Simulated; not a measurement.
## Fe_Al (−1) in a 80-atom cell of Al2O3 (R-3c)

How does the lattice of Al2O3 (R-3c) respond to Fe_Al at charge −1, and which states lie at the filling edge? The model is a cell of 80 host atoms with 1 Al taken out and 1 Fe put in.

Main program and level: unnamed code; plane-wave PAW DFT, PBEsol; relaxation and single points of a defect supercell at fixed charge in a uniform background.

### Step 1. The structure

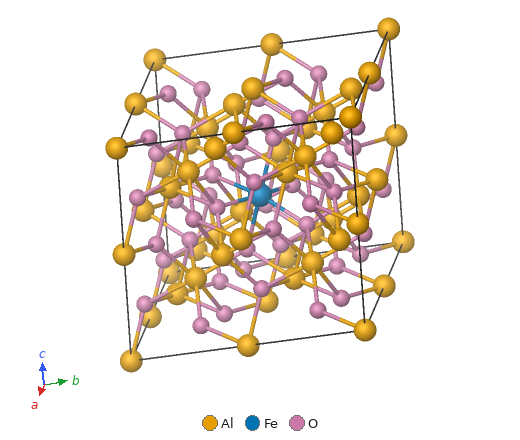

The starting structure, seen slightly off an axis (aluminium orange, iron blue, oxygen pink). Bonds to atoms that aren't drawn are left out. Some periodic images of atoms are drawn too.

The cell holds 80 atoms: 31 Al, 1 Fe and 48 O. Cell: a = 10.278 Å, b = 10.278 Å, c = 10.278 Å, α = 55.3°, β = 55.3°, γ = 55.3°. It derives from Al2O3 (space group R-3c). Nearest the centre at fractional (0.426, 0.426, 0.426): Fe2 at 0.00 Å, O49 at 1.86 Å, O20 at 1.86 Å, O26 at 1.86 Å, O47 at 1.97 Å, O25 at 1.97 Å, O18 at 1.97 Å, Al1 at 2.66 Å. The cell carries charge −1.

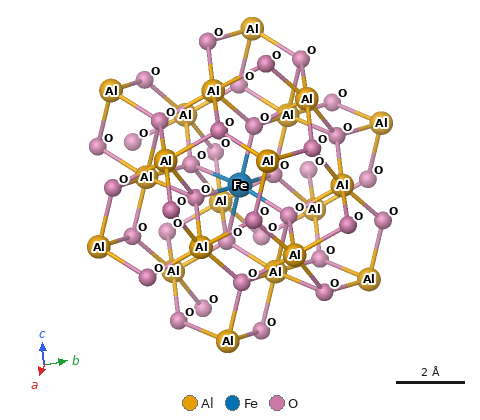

The atoms within 5 Å of the centre.

Known beforehand: the electronic dielectric constant, (3.29, 3.29, 3.26), and the static one, (9.66, 9.66, 11.75), from a response run on this crystal (DFPT, PBEsol) at that run's own cell.

The cell's shortest repeat is 9.5 Å.

The total moment is held at 4 μB.

### Step 2. Relaxing the atoms, PBEsol

Random displacements of about 0.05 Å break the site symmetry at the start, so that the relaxation can reach a distorted minimum if there is one. Forces are taken at one point at (¼, ¼, ¼). The cell holds 1 electron more than the neutral one, with a uniform background that keeps it neutral on the whole. The moment is locked at 4 μB to get this spin state; other moments, where tried, are runs of their own.

Contents of qm1_M4.relax/input.yaml:

```yaml
crystal:
  lattice:
    - [4.77330533, 2.75586912, 8.67524507]
    - [-4.77330533, 2.75586912, 8.67524507]
    - [0.0, -5.51173823, 8.67524507]
  atoms:
    - { symbol: Al, position: [0.3239766, 0.3239766, 0.3239766] }
    - { symbol: Fe, position: [0.4260234, 0.4260234, 0.4260234], spin: 4.0 }
    - { symbol: Al, position: [0.0739766, 0.0739766, 0.0739766] }
    - { symbol: Al, position: [0.1760234, 0.1760234, 0.1760234] }
    - { symbol: O, position: [0.22208415, 0.02791585, 0.375] }
    - { symbol: O, position: [0.47208415, 0.125, 0.27791585] }
    - { symbol: O, position: [0.02791585, 0.375, 0.22208415] }
    - { symbol: O, position: [0.375, 0.22208415, 0.02791585] }
    - { symbol: O, position: [0.125, 0.27791585, 0.47208415] }
    - { symbol: O, position: [0.27791585, 0.47208415, 0.125] }
    - { symbol: Al, position: [0.3239766, 0.3239766, 0.8239766] }
    - { symbol: Al, position: [0.4260234, 0.4260234, 0.9260234] }
    - { symbol: Al, position: [0.0739766, 0.0739766, 0.5739766] }
    - { symbol: Al, position: [0.1760234, 0.1760234, 0.6760234] }
    - { symbol: O, position: [0.22208415, 0.02791585, 0.875] }
    - { symbol: O, position: [0.47208415, 0.125, 0.77791585] }
    - { symbol: O, position: [0.02791585, 0.375, 0.72208415] }
    - { symbol: O, position: [0.375, 0.22208415, 0.52791585] }
    - { symbol: O, position: [0.125, 0.27791585, 0.97208415] }
    - { symbol: O, position: [0.27791585, 0.47208415, 0.625] }
    - { symbol: Al, position: [0.3239766, 0.8239766, 0.3239766] }
    - { symbol: Al, position: [0.4260234, 0.9260234, 0.4260234] }
    - { symbol: Al, position: [0.0739766, 0.5739766, 0.0739766] }
    - { symbol: Al, position: [0.1760234, 0.6760234, 0.1760234] }
    - { symbol: O, position: [0.22208415, 0.52791585, 0.375] }
    - { symbol: O, position: [0.47208415, 0.625, 0.27791585] }
    - { symbol: O, position: [0.02791585, 0.875, 0.22208415] }
    - { symbol: O, position: [0.375, 0.72208415, 0.02791585] }
    - { symbol: O, position: [0.125, 0.77791585, 0.47208415] }
    - { symbol: O, position: [0.27791585, 0.97208415, 0.125] }
    - { symbol: Al, position: [0.3239766, 0.8239766, 0.8239766] }
    - { symbol: Al, position: [0.4260234, 0.9260234, 0.9260234] }
    - { symbol: Al, position: [0.0739766, 0.5739766, 0.5739766] }
    - { symbol: Al, position: [0.1760234, 0.6760234, 0.6760234] }
    - { symbol: O, position: [0.22208415, 0.52791585, 0.875] }
    - { symbol: O, position: [0.47208415, 0.625, 0.77791585] }
    - { symbol: O, position: [0.02791585, 0.875, 0.72208415] }
    - { symbol: O, position: [0.375, 0.72208415, 0.52791585] }
    - { symbol: O, position: [0.125, 0.77791585, 0.97208415] }
    - { symbol: O, position: [0.27791585, 0.97208415, 0.625] }
    - { symbol: Al, position: [0.8239766, 0.3239766, 0.3239766] }
    - { symbol: Al, position: [0.9260234, 0.4260234, 0.4260234] }
    - { symbol: Al, position: [0.5739766, 0.0739766, 0.0739766] }
    - { symbol: Al, position: [0.6760234, 0.1760234, 0.1760234] }
    - { symbol: O, position: [0.72208415, 0.02791585, 0.375] }
    - { symbol: O, position: [0.97208415, 0.125, 0.27791585] }
    - { symbol: O, position: [0.52791585, 0.375, 0.22208415] }
    - { symbol: O, position: [0.875, 0.22208415, 0.02791585] }
    - { symbol: O, position: [0.625, 0.27791585, 0.47208415] }
    - { symbol: O, position: [0.77791585, 0.47208415, 0.125] }
    - { symbol: Al, position: [0.8239766, 0.3239766, 0.8239766] }
    - { symbol: Al, position: [0.9260234, 0.4260234, 0.9260234] }
    - { symbol: Al, position: [0.5739766, 0.0739766, 0.5739766] }
    - { symbol: Al, position: [0.6760234, 0.1760234, 0.6760234] }
    - { symbol: O, position: [0.72208415, 0.02791585, 0.875] }
    - { symbol: O, position: [0.97208415, 0.125, 0.77791585] }
    - { symbol: O, position: [0.52791585, 0.375, 0.72208415] }
    - { symbol: O, position: [0.875, 0.22208415, 0.52791585] }
    - { symbol: O, position: [0.625, 0.27791585, 0.97208415] }
    - { symbol: O, position: [0.77791585, 0.47208415, 0.625] }
    - { symbol: Al, position: [0.8239766, 0.8239766, 0.3239766] }
    - { symbol: Al, position: [0.9260234, 0.9260234, 0.4260234] }
    - { symbol: Al, position: [0.5739766, 0.5739766, 0.0739766] }
    - { symbol: Al, position: [0.6760234, 0.6760234, 0.1760234] }
    - { symbol: O, position: [0.72208415, 0.52791585, 0.375] }
    - { symbol: O, position: [0.97208415, 0.625, 0.27791585] }
    - { symbol: O, position: [0.52791585, 0.875, 0.22208415] }
    - { symbol: O, position: [0.875, 0.72208415, 0.02791585] }
    - { symbol: O, position: [0.625, 0.77791585, 0.47208415] }
    - { symbol: O, position: [0.77791585, 0.97208415, 0.125] }
    - { symbol: Al, position: [0.8239766, 0.8239766, 0.8239766] }
    - { symbol: Al, position: [0.9260234, 0.9260234, 0.9260234] }
    - { symbol: Al, position: [0.5739766, 0.5739766, 0.5739766] }
    - { symbol: Al, position: [0.6760234, 0.6760234, 0.6760234] }
    - { symbol: O, position: [0.72208415, 0.52791585, 0.875] }
    - { symbol: O, position: [0.97208415, 0.625, 0.77791585] }
    - { symbol: O, position: [0.52791585, 0.875, 0.72208415] }
    - { symbol: O, position: [0.875, 0.72208415, 0.52791585] }
    - { symbol: O, position: [0.625, 0.77791585, 0.97208415] }
    - { symbol: O, position: [0.77791585, 0.97208415, 0.625] }
  host:
    repeats: [2, 2, 2]
    atoms:
      - { symbol: Al, position: [0.6479532, 0.6479532, 0.6479532] }
      - { symbol: Al, position: [0.8520468, 0.8520468, 0.8520468] }
      # ... 8 more atoms of the perfect host
total_charge: -1
basis:
  ecutwfc: 420
  xc_grid: 2
hamiltonian:
  xc: pbesol
  pseudopotentials: { kind: paw, paw: { folder: soft_1 }, xc_functional: pbe }
kpoints:
  mp_grid: { grid: [1, 1, 1], shift: [0.25, 0.25, 0.25] }
magnetization:
  spin_polarized: true
  initial_magnetization: 4
  spin_locking: { lock_magnetization: hard }
scf:
  occupations: { method: fixed }
  max_iter: 80
output:
  forces: true
  charged_corrections:
    epsilon: [3.29, 3.29, 3.26]
    static_epsilon: [9.66, 9.66, 11.75]
    defect_position: [0.426023, 0.426023, 0.426023]
relax:
  f_tol: 0.02
  max_steps: 80
  random_displacement: { amplitude: 0.05, seed: 7247 }
checkpoint:
  write: "../qm1_M4.relax.run"
  compress: false
  write_wavefunctions: true
  write_every: 100000
```

Command:

```sh
> dft run input.yaml --threads 4 --pin off --max-ram 15073MiB --backend cpu --events-out ev --progress --plain --runs-dir out
```

Numbers of over 12 decimals in the logs are rounded to 6 here.

What it wrote:

```text
[... repeated set-up lines and file paths are left out, and long positions are rounded to six places ...]
Engine: dft, aarch64-unknown-linux-gnu
Pseudopotentials: kind: paw
Pseudopotential: Al, paw, valence charge 3, recommended cutoff 420 eV (normal), soft_1/Al.paw
Pseudopotential: Fe, paw, valence charge 16, recommended cutoff 420 eV (normal), soft_1/Fe.paw
Pseudopotential: O, paw, valence charge 6, recommended cutoff 420 eV (normal), soft_1/O.paw
Functional definition: PBEsol
  exchange = pbesol_x
  correlation = pbesol_c
Crystal: 80 atoms, lattice volume = 684.717 Å³
Basis set: ecut = 420 eV, 13355 PW (Γ), exchange–correlation on 144×144×144 points (8 copies of the dense FFT grid, shifted against one another)
Bands: 281, of which v1, the nominal top of the filled ones, is band 199 counted from 1 (198 counted from 0)
Symmetry: 1 space group operations
k-points: 1
Non-local potential: Al, projectors of the file, l = 0: 2, l = 1: 2, l = 2: 1
Non-local potential: Fe, projectors of the file, l = 0: 3, l = 1: 2, l = 2: 3, l = 3: 1
Non-local potential: O, projectors of the file, l = 0: 2, l = 1: 2, l = 2: 1
PAW form: soft (Blöchl's): semilocal exchange-correlation on the pseudo side does not see the compensation charge
PAW frozen core: Al, regenerated for the run's functional, and the local potential with it (the file was generated under x = pbe(κ = 0.804, μ = 0.219515), c = pbe(β = 0.066725))
PAW frozen core: Fe, regenerated for the run's functional, and the local potential with it (the file was generated under x = pbe(κ = 0.804, μ = 0.219515), c = pbe(β = 0.066725))
PAW frozen core: O, regenerated for the run's functional, and the local potential with it (the file was generated under x = pbe(κ = 0.804, μ = 0.219515), c = pbe(β = 0.066725))
PAW one-centre angular grid: Al, 110 points (default); XC on 64 Gauss nodes
PAW one-centre angular grid: Fe, 590 points (default); XC on 64 Gauss nodes
PAW one-centre angular grid: O, 110 points (default); XC on 64 Gauss nodes
Initial density: superposition of atomic densities (chi_scale 0.1, normalization cell, long waves kept (reshape's long-wave potential 0.48 eV rms))
Starting moments: Σ|m| = 4 μB on 1 of 80 sites
Initial wavefunctions: pseudopotential atomic-orbital guess
Functional: x = pbesol(κ = 0.804, μ = 0.123457), c = pbesol(β = 0.046)
SCF iter   1: F=—  HF=-47780.321130 eV  |F-HF|=—  |Δ(HF+E_count)|=         —  Δρ=1.35e-1 (↑6.02e-2 ↓1.35e-1)  dr2=3.02e2  dr2_m=1.72e1  M=4.000 μB ∫|m|=4.056 μB  β_m=0.30  ethr=3.10e-3  ⟨swp⟩=5.5  Hψ=1690  notcnv=0  defer=156
preconditioner: auto → Resta (q_TF=auto, 2.492 Å⁻¹)  ε∞=3.5  [insulator: Δε(μ)=0.056 eV  Ē_g=17.841 eV  n_scr=174 (ndim 8)  ℏωp=28.0 eV  f_vac=0.000  ε∞_Penn≈3.5]
spin=Collinear: Resta preconditioning applied to the charge; magnetization (m = ρ↑ − ρ↓) channel mixes plain (no charge-response kernel on spin).
SCF iter   2: F=—  HF=-47750.221797 eV  |F-HF|=—  |Δ(HF+E_count)|=    3.01e1  Δρ=7.40e-2 (↑7.40e-2 ↓6.03e-2)  dr2=1.26e2  dr2_m=8.45e-1  M=4.000 μB ∫|m|=4.046 μB  β_m=0.26  ethr=3.10e-3  ⟨swp⟩=5.5  Hψ=1511  notcnv=0  defer=157
SCF iter   3: F=—  HF=-47740.993318 eV  |F-HF|=—  |Δ(HF+E_count)|=    9.23e0  Δρ=2.83e-2 (↑2.83e-2 ↓2.72e-2)  dr2=2.08e1  dr2_m=7.38e-1  M=4.000 μB ∫|m|=4.102 μB  β_m=0.31  ethr=3.10e-3  ⟨swp⟩=3.5  Hψ=997  notcnv=0  defer=156
SCF iter   4: F=—  HF=-47737.126230 eV  |F-HF|=—  |Δ(HF+E_count)|=    3.87e0  Δρ=1.72e-2 (↑1.72e-2 ↓1.58e-2)  dr2=5.74e0  dr2_m=3.05e-1  M=4.000 μB ∫|m|=4.066 μB  β_m=0.43  ethr=3.10e-3  ⟨swp⟩=3.0  Hψ=897  notcnv=0  defer=156
SCF iter   5: F=—  HF=-47736.108605 eV  |F-HF|=—  |Δ(HF+E_count)|=    1.02e0  Δρ=7.07e-3 (↑7.07e-3 ↓6.80e-3)  dr2=7.68e-1  dr2_m=6.94e-2  M=4.000 μB ∫|m|=4.053 μB  β_m=0.52  ethr=1.44e-3  ⟨swp⟩=2.5  Hψ=597  notcnv=0  defer=157
SCF iter   6: F=—  HF=-47736.041380 eV  |F-HF|=—  |Δ(HF+E_count)|=   6.72e-2  Δρ=2.48e-3 (↑1.22e-3 ↓2.48e-3)  dr2=5.80e-2  dr2_m=6.74e-3  M=4.000 μB ∫|m|=4.053 μB  β_m=0.62  ethr=1.93e-4  ⟨swp⟩=4.0  Hψ=994  notcnv=0  defer=160
SCF iter   7: F=—  HF=-47736.043950 eV  |F-HF|=—  |Δ(HF+E_count)|=   2.57e-3  Δρ=1.10e-3 (↑7.21e-4 ↓1.10e-3)  dr2=2.13e-2  dr2_m=9.13e-4  M=4.000 μB ∫|m|=4.052 μB  β_m=0.70  ethr=1.46e-5  ⟨swp⟩=2.5  Hψ=978  notcnv=0  defer=160
SCF iter   8: F=—  HF=-47736.040959 eV  |F-HF|=—  |Δ(HF+E_count)|=   2.99e-3  Δρ=5.22e-4 (↑2.17e-4 ↓5.22e-4)  dr2=2.72e-3  dr2_m=3.60e-4  M=4.000 μB ∫|m|=4.049 μB  β_m=0.85  ethr=5.35e-6  ⟨swp⟩=2.5  Hψ=963  notcnv=0  defer=160
SCF iter   9: F=—  HF=-47736.041327 eV  |F-HF|=—  |Δ(HF+E_count)|=   3.69e-4  Δρ=3.33e-4 (↑1.70e-4 ↓3.33e-4)  dr2=8.34e-4  dr2_m=1.41e-4  M=4.000 μB ∫|m|=4.048 μB  β_m=0.92  ethr=6.82e-7  ⟨swp⟩=2.5  Hψ=890  notcnv=0  defer=160
SCF iter  10: F=—  HF=-47736.041322 eV  |F-HF|=—  |Δ(HF+E_count)|=   4.76e-6  Δρ=1.90e-4 (↑1.08e-4 ↓1.90e-4)  dr2=2.74e-4  dr2_m=4.10e-5  M=4.000 μB ∫|m|=4.047 μB  β_m=0.96  ethr=2.10e-7  ⟨swp⟩=3.0  Hψ=901  notcnv=0  defer=160
SCF iter  11: F=—  HF=-47736.041318 eV  |F-HF|=—  |Δ(HF+E_count)|=   4.52e-6  Δρ=1.84e-4 (↑6.15e-5 ↓1.84e-4)  dr2=1.34e-4  dr2_m=4.78e-5  M=4.000 μB ∫|m|=4.048 μB  β_m=0.96  ethr=6.89e-8  ⟨swp⟩=2.5  Hψ=896  notcnv=0  defer=160
[...]
SCF 1 converged in 14 iterations: F = -47736.041325 eV  dr2 = 5.77e-6
  greatest PAW one-centre occupation: 1.004 electrons in one spin orbital (limit 2), on the Fe atom at site 1 (counted from 0), in its partial waves of l = 1
relax step   1: F+E_penalty+E_count = -47736.04132474 eV  Δ(F+E_penalty+E_count) = +0.000e0 eV  max|allowed force component| = 3.831e0 eV/Å  Δτ_max = 0.0000 Å  (14 SCF iters, dr2 threshold 1.00e-5 eV, accepted)
[...]
relax step   2: F+E_penalty+E_count = -47738.02241345 eV  Δ(F+E_penalty+E_count) = -1.981e0 eV  max|allowed force component| = 1.891e0 eV/Å  Δτ_max = 0.1026 Å  (6 SCF iters, dr2 threshold 1.00e-4 eV, accepted)
relax step   3: F+E_penalty+E_count = -47739.05787759 eV  Δ(F+E_penalty+E_count) = -1.035e0 eV  max|allowed force component| = 2.864e-1 eV/Å  Δτ_max = 0.1261 Å  (6 SCF iters, dr2 threshold 1.00e-4 eV, accepted)
relax step   4: F+E_penalty+E_count = -47739.07266337 eV  Δ(F+E_penalty+E_count) = -1.479e-2 eV  max|allowed force component| = 6.286e-2 eV/Å  Δτ_max = 0.0138 Å  (6 SCF iters, dr2 threshold 5.13e-6 eV, accepted)
relax step   5: F+E_penalty+E_count = -47739.07436601 eV  Δ(F+E_penalty+E_count) = -1.703e-3 eV  max|allowed force component| = 1.880e-2 eV/Å  Δτ_max = 0.0037 Å  (9 SCF iters, accepted)
[...]
relax step   6: F+E_penalty+E_count = -47739.07467344 eV  Δ(F+E_penalty+E_count) = -3.074e-4 eV  max|allowed force component| = 7.112e-3 eV/Å  Δτ_max = 0.0018 Å  (7 SCF iters, accepted)
NSCF: frozen V_eff on 1 k-points
the band table was solved once a step of the walk had ended and its energy, with any forces and stress, was formed, with the checks that follow a solve (2866 applications of the Hamiltonian). They found nothing against the state; [...]
SCF converged after 7 iterations
Stability checked in part: among states of this total moment the steps that led to this state did not find it unstable. No probe was made; neither looks for a lower state of another moment (fixed_total_moment; see scf.lower_state_search)
Magnetization: 4.0000 μB (201.0000 up, 197.0000 down)
Absolute magnetization: 4.0456 μB (∫|ρ↑−ρ↓|, with the PAW one-centre terms)
Spin contamination: 0.0069 ħ² per cell (⟨S²⟩ above its minimum at these occupations)
Per-site moments (μB) at R_I (Å): [(-0.000212103, 0.779230), (3.178985, 0.808345), (4.564513066537822e-5, 0.766913), [... 77 left out ...]
Free energy (F): -47739.074673 eV
Harris-Foulkes:  -47739.074673 eV  (|F-HF|=4.26e-8)
Internal energy: -47739.074673 eV  (E = F + TS)
E sigma→0 (E₀):  -47739.074673 eV
Fermi energy:    11.833475 (↑ 10.663988, ↓ 11.833475) eV
--- Per-component energies (eV) ---
  E_band       = 161.066039
  E_kinetic    = 9411.828066
  E_local      = -19352.048987  (includes V_loc(G=0)·N_el)
  E_nonlocal   = 3126.195187
  E_hartree    = 7533.180876
  E_xc         = -4759.070365
  E_vxc        = -5535.145757  (∫ρ·V_xc dr)
  E_paw        = -23081.020084  (= ΣΔE_a)
  E_vpaw       = -2556.161707  (= ΣTr[D̂ρ^β])
  E_aug_tail   = 0.037118  (compensation charges beyond the density's cutoff)
  E_ewald      = -20620.642818
  E_core_change = 2.466333  (= ΣΔE_core)
  E_smearing   = -0.000000  (= −TS)
  E_closure    = 0.000000  (closes the sum)
  E_deformation_potential = -18.667959  (in the stress; not in F)
  Σ components = -47739.074673   (vs F -47739.074673, Δ=0.00e0)
--- Forces (eV/Å), atoms counted from 1 ---
  atom   1  Al     0.00239020    -0.00262303     0.00037186
  atom   2  Fe     0.00146645     0.00138510    -0.00226538
  [... 15 atoms left out ...]
  atom  18  O      0.00180210    -0.00188457    -0.00377509
  [... 1 atom left out ...]
  atom  20  O     -0.00160531    -0.00200387     0.00028391
  [... 4 atoms left out ...]
  atom  25  O     -0.00040765    -0.00091483     0.00058093
  atom  26  O     -0.00436584     0.00711257     0.00222102
  [... 20 atoms left out ...]
  atom  47  O     -0.00017527     0.00158290    -0.00167799
  [... 1 atom left out ...]
  atom  49  O      0.00233626    -0.00213603     0.00243324
  [... 3 atoms left out ...]
  atom  53  Al     0.00382545     0.00170398     0.00064277
  [... 9 atoms left out ...]
  atom  63  Al    -0.00044668     0.00221184     0.00466336
  [... 17 atoms left out ...]
  max |Σ_I F_I| component: 1.01e-4 eV/Å
--- Charged-cell corrections in eV (Makov–Payne, q = -1.000 e, ε = [9.660, 9.660, 11.750]) ---
  F (periodic)     = -47739.074673  (uncorrected; the corrections below are reported, never added to it)
  E_corr1          = +0.228800  (monopole, q²α_M/2ε̄L, of the cell on which ε is isotropic)
  F Makov-Payne    = -47738.845874  (F + E_corr1; no measured alignment; for a localised charge, not one spread in a band: unchecked)
  no potential alignment in this run, which stands beside a crystal: run the host's input off dft write-host-input, and read the two finished runs by dft place-levels (neither reads a slab, a wire or a sheet, whose cell leaves a vacuum)
--- Band table (eV) ---
  k-point 0 ↑: bands = ["-77.5171", "-44.7716", "-43.2283", "-43.2040", [... 273 left out ...] "20.7702", "20.7804", "20.8168", "20.8567"]
  k-point 0 ↓: bands = ["-73.5132", "-40.2379", "-39.6329", "-39.6202", [... 273 left out ...] "20.7813", "20.8084", "20.8389", "20.8746"]
--- Relaxed structure (6 steps of the walk, 6 accepted, 0 SCFs on fresh bases) ---
  F+E_penalty+E_count = -47739.07467344 eV   max|allowed force component| = 7.112e-3 eV/Å
  atoms:
    - { symbol: Al, position: [0.327003, 0.326128, 0.325834] }
    - { symbol: Fe, position: [0.431653, 0.431281, 0.428561] }
    [... 15 atoms left out ...]
    - { symbol: O, position: [0.374116, 0.211877, 0.530085] }
    [... 1 atom left out ...]
    - { symbol: O, position: [0.261554, 0.475051, 0.641987] }
    [... 4 atoms left out ...]
    - { symbol: O, position: [0.211905, 0.529667, 0.374875] }
    - { symbol: O, position: [0.476353, 0.641661, 0.262003] }
    [... 20 atoms left out ...]
    - { symbol: O, position: [0.530519, 0.374574, 0.209720] }
    [... 1 atom left out ...]
    - { symbol: O, position: [0.641393, 0.264393, 0.474271] }
    [... 3 atoms left out ...]
    - { symbol: Al, position: [0.572562, 0.077714, 0.571554] }
    [... 9 atoms left out ...]
    - { symbol: Al, position: [0.571994, 0.572789, 0.076725] }
    [... 17 atoms left out ...]
```

Elapsed: 2.1 min, on 4 threads of Arm Neoverse V1, shared host; peak memory 2.4 GiB.

(Part 1 of 2 ends here.)

[Logs are printed without paths, hosts, clocks, repeated set-up lines and the standing remarks that a program may print on its own settings, such as how far it seeks lower states.]

[Hosts, paths, dates, database ids (printed as entryN), source tags and the programs' standing remarks are cut or masked in the printed files.]

[A defect's name tells the site on which it was built; relaxed atoms can leave that site.]

[For some hosts the program warned that the k-mesh of the response run may be too coarse for force constants and the static dielectric constant; such warnings are not shown here.]
